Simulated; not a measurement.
# Ge: a two-dimensional strain map

The task, for Ge: strain the cell in the xy plane and along z independently.

Method: DFT PBEsol, scalar-relativistic, plane waves, PAW.

### 1 Starting point

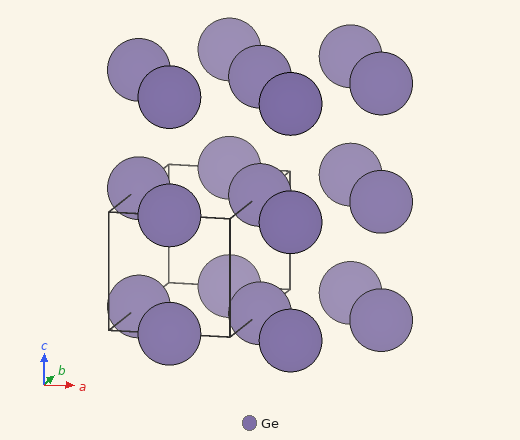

Start, viewed slightly off an axis; germanium purple. 2×1×2 cells are drawn. Atoms on the faces are drawn again on the opposite ones. The cell drawn here is the conventional one.

Structure file:

```xyz
1
Lattice="1.3971 -2.6005 0.0000 1.3971 2.6005 0.0000 0.0000 0.0000 2.6982" Properties=species:S:1:pos:R:3 pbc="T T T"
Ge    1.3971    0.0000    0.0000
```

It goes back to an entry of the Materials Project, which need not be the stable form.

The cell is taken as given, not relaxed at this level.

### 2 The reference cell

Reference values: F = -4253.2979 eV; pressure -4.09 GPa; largest force 0.000 eV/Å; gap on the mesh none (metal). It was computed beforehand with the settings of the runs below.

### 3 The scan: a two-dimensional strain map

The cell is strained by p along both x and y and by q along z, with fractional coordinates fixed.

### 4 Point p = -0.050, q = -0.050

The input, input.yaml:

```yaml
crystal:
  lattice:
    - [1.32729155, -2.4704902, 0.0]
    - [1.32729155, 2.4704902, 0.0]
    - [0.0, 0.0, 2.56331945]
  atoms:
    - { symbol: Ge, position: [0.5, 0.5, 0.0] }
basis:
  ecutwfc: 420
kpoints:
  mp_grid: { grid: [20, 20, 18] }
hamiltonian:
  xc: pbesol
scf:
  occupations: { method: gaussian, width: 0.15 }
output:
  forces: true
  stress: true
  eigenvalues: true
  write_density: true
  write_potential: true
  elf: true
  volumetric_format: npy
```

Run with:

```console
> dft run input.yaml --threads 1 --pin off --max-ram 2560MiB --backend cpu --events-out ev --progress --plain --runs-dir out
```

Output, shortened:

```text
Warning: RAYON_NUM_THREADS=1 ignored (pool sized by the plan → 1); use --threads N
[...]
Pseudopotentials: kind: paw
Pseudopotential: Ge, paw, valence charge 14, recommended cutoff 420 eV (normal), Ge.paw
Functional definition: PBEsol
[...]
Crystal: 1 atoms, lattice volume = 16.811 Å³
Basis set: ecut = 420 eV, 337 PW (Γ), exchange–correlation on 40×40×36 points (8 copies of the dense FFT grid, shifted against one another)
Bands: 11, of which v1, the nominal top of the filled ones, is band 7 counted from 1 (6 counted from 0)
Symmetry: 8 space group operations
Space group: Cmmm (ITA 65), of the structure as read, at distance tolerance 2.6e-5 Å
k-points: 1110 of 7200
[...]
SCF iter   6: F=-4253.271722 eV  HF=-4253.271722 eV  |F-HF|=2.57e-10  |Δ(HF+E_count)|=   9.69e-9  Δρ=1.37e-6  dr2=1.58e-10  ethr=1.28e-10  ⟨swp⟩=4.3  Hψ=61645  notcnv=0
[...]
SCF converged after 6 iterations
Free energy (F): -4253.271722 eV
[...]
E sigma→0 (E₀):  -4253.269453 eV
Entropy (-TS):   -0.004538 eV (-4.538 meV/atom)
Fermi energy:    12.694421 eV
[...]
--- Forces (eV/Å), atoms counted from 1 ---
  atom   1  Ge    -0.00000000     0.00000000     0.00000000
[...]
--- Stress (GPa, compression-positive) ---
       11.112983      -0.000000      -0.000000
       -0.000000       6.679628      -0.000000
       -0.000000      -0.000000       8.797637
  P = ⅓ Tr σ = 8.8634 GPa (88.634 kbar)
--- Band table (eV; the first three rows and the last of 1110) ---
  k-point 0: bands = ["-12.2469", "-12.1347", "-12.0571", "-11.9064", "-11.8860", "-1.5809", "20.1471", "20.9032", "22.6930", "23.4107", "26.0613"]
[...]
```

Wall time 35 s (1 thread of Intel Xeon at 2.50GHz (Skylake/Cascade Lake), shared host); peak memory 0.49 GiB.

Axes a, b and c in the maps are those of this run's conventional cell (a, b, c = 2.655, 4.941, 2.563 Å).

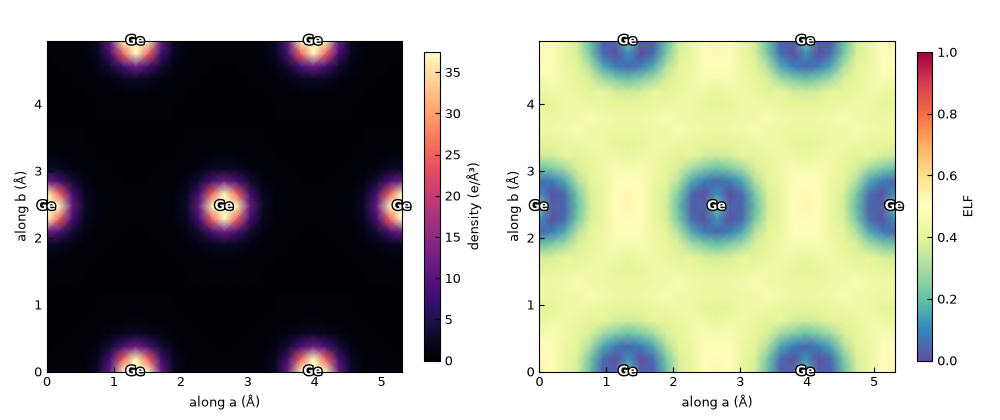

Density (left) and ELF (right) in a lattice plane of the grid's cell (edges 2.65 and 4.94 Å, at 0.000 of the third edge), which holds Ge. Only atoms in the plane are labelled; the density scale stops at 37.44 e/Å³. Both are smooth fields of the valence electrons: close to the nuclei they are not physical.

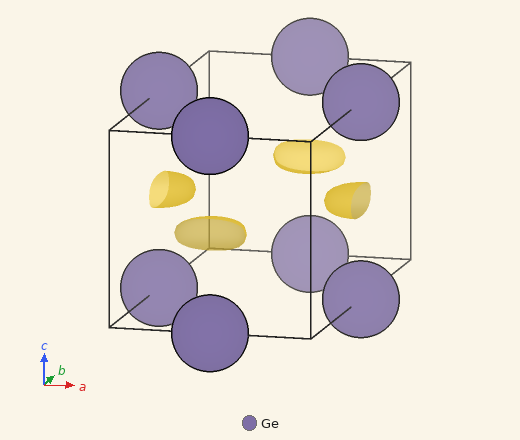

Surface of ELF = 0.58, drawn in one cell.

The highest ELF values outside the cores: 0.64 on the Ge–Ge line, 1.3 Å from Ge.

### 5 Point p = -0.050, q = 0.000

input.yaml: that of step 4 with these lines changed.

```diff
@@ -4,3 +4,3 @@
     - [1.32729155, 2.4704902, 0.0]
-    - [0.0, 0.0, 2.56331945]
+    - [0.0, 0.0, 2.698231]
   atoms:
```

Run with:

```console
> dft run input.yaml --threads 1 --pin off --max-ram 2560MiB --backend cpu --events-out ev --progress --plain --runs-dir out
```

Output, shortened:

```text
[...]
SCF converged after 6 iterations
Free energy (F): -4253.284463 eV
[...]
E sigma→0 (E₀):  -4253.282301 eV
Entropy (-TS):   -0.004325 eV (-4.325 meV/atom)
Fermi energy:    11.793434 eV
[...]
--- Forces (eV/Å), atoms counted from 1 ---
  atom   1  Ge     0.00000000     0.00000000    -0.00000000
[...]
--- Stress (GPa, compression-positive) ---
        9.376747      -0.000000       0.000000
       -0.000000       5.498257      -0.000000
        0.000000      -0.000000      -2.978987
  P = ⅓ Tr σ = 3.9653 GPa (39.653 kbar)
--- Band table (eV; the first three rows and the last of 1110) ---
  k-point 0: bands = ["-13.0020", "-12.9443", "-12.8694", "-12.7399", "-12.7194", "-1.9790", "17.6273", "20.4877", "21.3659", "22.2910", "25.4490"]
[...]
```

It took 36 s on 1 thread of Intel Xeon at 2.50GHz (Skylake/Cascade Lake), shared host; peak memory 0.51 GiB.

The maps below are laid out on this run's own conventional cell (a, b, c = 2.655, 4.941, 2.698 Å).

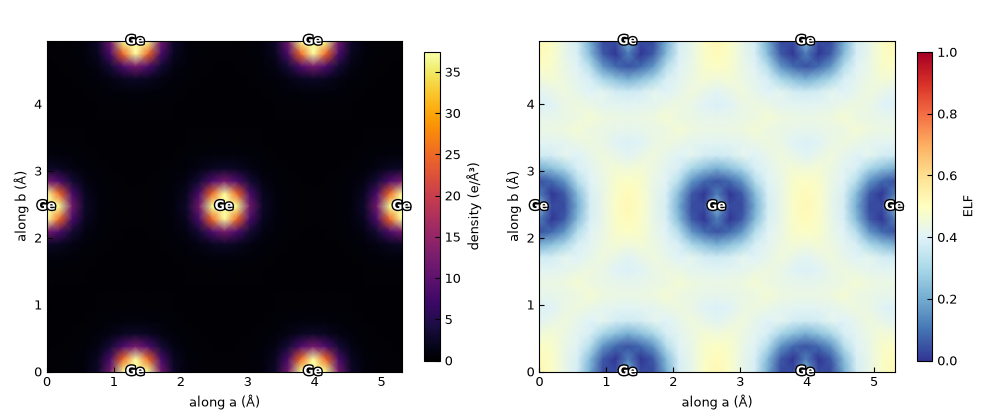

Density (left) and ELF (right) in a lattice plane of the grid's cell (edges 2.65 and 4.94 Å, at 0.000 of the third edge), which holds Ge. Only atoms in the plane are labelled; the density scale stops at 37.41 e/Å³. Both are smooth fields of the valence electrons: close to the nuclei they are not physical.

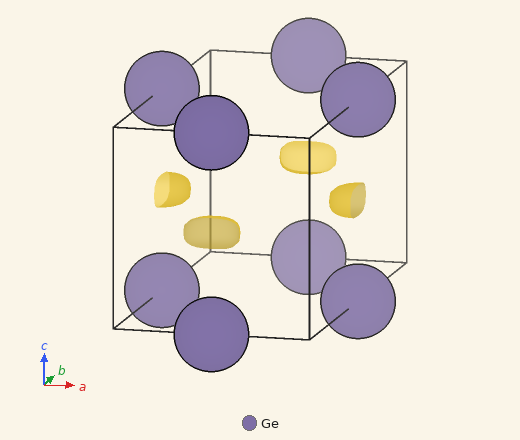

Surface of ELF = 0.58, drawn in one cell.

The highest ELF values outside the cores: 0.64 on the Ge–Ge line, 1.3 Å from Ge.

### 6 Point p = -0.050, q = 0.050

input.yaml: that of step 5 with these lines changed.

```diff
@@ -4,3 +4,3 @@
     - [1.32729155, 2.4704902, 0.0]
-    - [0.0, 0.0, 2.698231]
+    - [0.0, 0.0, 2.83314255]
   atoms:
@@ -19,5 +19 @@
   eigenvalues: true
-  write_density: true
-  write_potential: true
-  elf: true
-  volumetric_format: npy
```

Run with:

```console
> dft run input.yaml --threads 1 --pin off --max-ram 2560MiB --backend cpu --events-out ev --progress --plain --runs-dir out
```

Output, shortened:

```text
Warning: RAYON_NUM_THREADS=1 ignored (pool sized by the plan → 1); use --threads N
[...]
[... 3 set-up lines as earlier in the session ...]
[...]
Crystal: 1 atoms, lattice volume = 18.580 Å³
Basis set: ecut = 420 eV, 377 PW (Γ), exchange–correlation on 40×40×40 points (8 copies of the dense FFT grid, shifted against one another)
[...]
Fermi energy:    11.028902 eV
[...]
--- Forces (eV/Å), atoms counted from 1 ---
  atom   1  Ge    -0.00000000     0.00000000     0.00000000
[...]
--- Stress (GPa, compression-positive) ---
        8.413642       0.000000       0.000000
        0.000000       4.420236       0.000000
        0.000000       0.000000     -10.009300
  P = ⅓ Tr σ = 0.9415 GPa (9.415 kbar)
--- Band table (eV; the first three rows and the last of 1110) ---
  k-point 0: bands = ["-13.7268", "-13.6927", "-13.6224", "-13.5102", "-13.4890", "-2.3721", "15.4751", "19.4234", "20.0661", "21.8797", "24.9373"]
[...]
```

It took 24 s on 1 thread of Intel Xeon at 2.50GHz (Skylake/Cascade Lake), shared host; peak memory 0.53 GiB.

### 7 At p = 0.000, q = -0.050

input.yaml: that of step 6 with these lines changed.

```diff
@@ -2,5 +2,5 @@
   lattice:
-    - [1.32729155, -2.4704902, 0.0]
-    - [1.32729155, 2.4704902, 0.0]
-    - [0.0, 0.0, 2.83314255]
+    - [1.397149, -2.600516, 0.0]
+    - [1.397149, 2.600516, 0.0]
+    - [0.0, 0.0, 2.56331945]
   atoms:
@@ -19 +19,5 @@
   eigenvalues: true
+  write_density: true
+  write_potential: true
+  elf: true
+  volumetric_format: npy
```

Run with:

```console
> dft run input.yaml --threads 1 --pin off --max-ram 2560MiB --backend cpu --events-out ev --progress --plain --runs-dir out
```

Output, shortened:

```text
[...]
SCF converged after 6 iterations
Free energy (F): -4253.292967 eV
[...]
E sigma→0 (E₀):  -4253.290414 eV
Entropy (-TS):   -0.005106 eV (-5.106 meV/atom)
Fermi energy:    11.019762 eV
[...]
--- Forces (eV/Å), atoms counted from 1 ---
  atom   1  Ge     0.00000000     0.00000000    -0.00000000
[...]
--- Stress (GPa, compression-positive) ---
       -2.558335      -0.000000       0.000000
       -0.000000      -4.711408      -0.000000
        0.000000      -0.000000       6.149408
  P = ⅓ Tr σ = -0.3734 GPa (-3.734 kbar)
--- Band table (eV; the first three rows and the last of 1110) ---
  k-point 0: bands = ["-13.8169", "-13.6936", "-13.6421", "-13.5200", "-13.5024", "-2.3123", "17.7043", "19.1960", "19.3361", "21.8053", "23.4388"]
[...]
```

Run time: 35 s. Hardware: 1 thread of Intel Xeon at 2.50GHz (Skylake/Cascade Lake), shared host; peak memory 0.51 GiB.

The maps below are laid out on this run's own conventional cell (a, b, c = 2.794, 5.201, 2.563 Å).

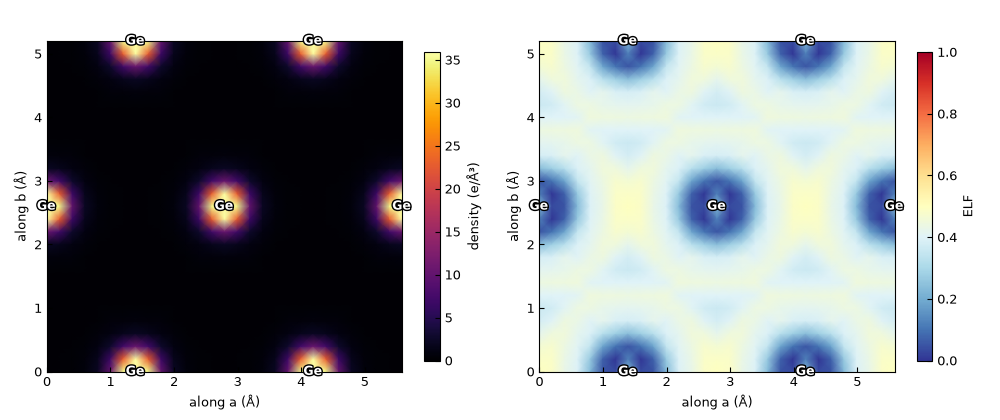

Density (left) and ELF (right) in a lattice plane of the grid's cell (edges 2.79 and 5.20 Å, at 0.000 of the third edge), which holds Ge. Only atoms in the plane are labelled; the density scale stops at 35.91 e/Å³. Both are smooth fields of the valence electrons: close to the nuclei they are not physical.

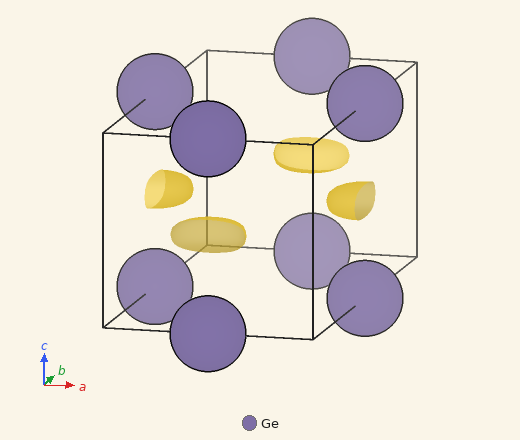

Surface of ELF = 0.57, drawn in one cell.

Maxima of ELF outside the ion cores: 0.63 on the Ge–Ge line, 1.3 Å from Ge.

### 8 p = 0.000, q = 0.050

input.yaml: that of step 7 with these lines changed.

```diff
@@ -4,3 +4,3 @@
     - [1.397149, 2.600516, 0.0]
-    - [0.0, 0.0, 2.56331945]
+    - [0.0, 0.0, 2.83314255]
   atoms:
@@ -19,5 +19 @@
   eigenvalues: true
-  write_density: true
-  write_potential: true
-  elf: true
-  volumetric_format: npy
```

Run with:

```console
> dft run input.yaml --threads 1 --pin off --max-ram 2560MiB --backend cpu --events-out ev --progress --plain --runs-dir out
```

Output, shortened:

```text
Warning: RAYON_NUM_THREADS=1 ignored (pool sized by the plan → 1); use --threads N
[...]
[... 3 set-up lines as earlier in the session ...]
[...]
Crystal: 1 atoms, lattice volume = 20.587 Å³
Basis set: ecut = 420 eV, 405 PW (Γ), exchange–correlation on 40×40×40 points (8 copies of the dense FFT grid, shifted against one another)
[...]
Fermi energy:    9.516947 eV
[...]
--- Forces (eV/Å), atoms counted from 1 ---
  atom   1  Ge    -0.00000000    -0.00000000     0.00000000
[...]
--- Stress (GPa, compression-positive) ---
       -3.626949      -0.000000       0.000000
       -0.000000      -5.138180      -0.000000
        0.000000      -0.000000     -10.196975
  P = ⅓ Tr σ = -6.3207 GPa (-63.207 kbar)
--- Band table (eV; the first three rows and the last of 1110) ---
  k-point 0: bands = ["-15.1365", "-15.1056", "-15.0566", "-14.9726", "-14.9554", "-2.9748", "14.7712", "16.9914", "18.5009", "18.5963", "22.1035"]
[...]
```

Wall time 27 s (1 thread of Intel Xeon at 2.50GHz (Skylake/Cascade Lake), shared host); peak memory 0.55 GiB.

### 9 p = 0.050, q = -0.050

input.yaml: that of step 8 with these lines changed.

```diff
@@ -2,5 +2,5 @@
   lattice:
-    - [1.397149, -2.600516, 0.0]
-    - [1.397149, 2.600516, 0.0]
-    - [0.0, 0.0, 2.83314255]
+    - [1.46700645, -2.7305418, 0.0]
+    - [1.46700645, 2.7305418, 0.0]
+    - [0.0, 0.0, 2.56331945]
   atoms:
```

Run with:

```console
> dft run input.yaml --threads 1 --pin off --max-ram 2560MiB --backend cpu --events-out ev --progress --plain --runs-dir out
```

Output, shortened:

```text
[...]
SCF converged after 6 iterations
Free energy (F): -4253.206646 eV
[...]
E sigma→0 (E₀):  -4253.203742 eV
Entropy (-TS):   -0.005809 eV (-5.809 meV/atom)
Fermi energy:    9.597378 eV
[...]
--- Forces (eV/Å), atoms counted from 1 ---
  atom   1  Ge     0.00000000     0.00000000     0.00000000
[...]
--- Stress (GPa, compression-positive) ---
       -9.571357       0.000000       0.000000
        0.000000     -10.172132       0.000000
        0.000000       0.000000       3.629943
  P = ⅓ Tr σ = -5.3712 GPa (-53.712 kbar)
--- Band table (eV; the first three rows and the last of 1110) ---
  k-point 0: bands = ["-15.2164", "-15.0854", "-15.0515", "-14.9453", "-14.9294", "-2.9836", "14.9998", "16.2533", "18.5827", "19.6083", "21.3436"]
[...]
```

It took 25 s on 1 thread of Intel Xeon at 2.50GHz (Skylake/Cascade Lake), shared host; peak memory 0.55 GiB.

### 10 p = 0.050, q = 0.000

input.yaml: that of step 9 with these lines changed.

```diff
@@ -4,3 +4,3 @@
     - [1.46700645, 2.7305418, 0.0]
-    - [0.0, 0.0, 2.56331945]
+    - [0.0, 0.0, 2.698231]
   atoms:
```

Run with:

```console
> dft run input.yaml --threads 1 --pin off --max-ram 2560MiB --backend cpu --events-out ev --progress --plain --runs-dir out
```

Output, shortened:

```text
[...]
SCF converged after 6 iterations
Free energy (F): -4253.202598 eV
[...]
E sigma→0 (E₀):  -4253.199818 eV
Entropy (-TS):   -0.005560 eV (-5.560 meV/atom)
Fermi energy:    8.860741 eV
[...]
--- Forces (eV/Å), atoms counted from 1 ---
  atom   1  Ge     0.00000000     0.00000000     0.00000000
[...]
--- Stress (GPa, compression-positive) ---
       -9.892790       0.000000       0.000000
        0.000000     -10.561730       0.000000
        0.000000       0.000000      -4.486785
  P = ⅓ Tr σ = -8.3138 GPa (-83.138 kbar)
--- Band table (eV; the first three rows and the last of 1110) ---
  k-point 0: bands = ["-15.8149", "-15.7481", "-15.7146", "-15.6290", "-15.6137", "-3.2557", "14.7034", "15.9656", "16.1710", "18.9863", "20.4715"]
[...]
```

It took 30 s on 1 thread of Intel Xeon at 2.50GHz (Skylake/Cascade Lake), shared host; peak memory 0.56 GiB.

[end of part 1 of 3]
